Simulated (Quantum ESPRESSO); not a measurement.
# Does VRu want to be a ferromagnet?

VRu, cubic, space group Pm3̄m (No. 221), a = 2.990 Å. The total spin moment was held at a series of values (the cell holds 2 atoms), calculated in Quantum ESPRESSO with the PBE functional (a plane-wave cutoff of 544 eV and 10 × 10 × 10 k-points). The second plot shows the slope dE/dM, which is the magnetic field needed to hold each moment. Energies count from the state without a moment.

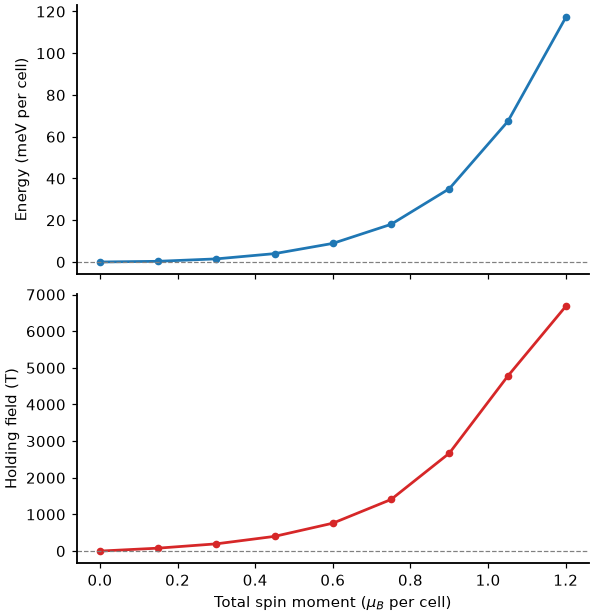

Any uniform moment costs energy: at this level the crystal isn't a ferromagnet. A moment of 0.15 μB per cell costs 0.33 meV and takes a field of about 80 T to hold. Only uniform moments are compared here; antiferromagnetic orders would need separate runs.

Wall times in the study that this comes from, which may hold more runs than are used here (Quantum ESPRESSO's pw.x, SCF, PBE, spin-polarised, VRu, 2 atoms, k-mesh 10×10×10, cutoff 544.2 eV): 10 runs, 14 to 22 s each, on 2 MPI ranks of Arm Neoverse V2, shared host.

[This study's Quantum ESPRESSO runs used version 7.5.]
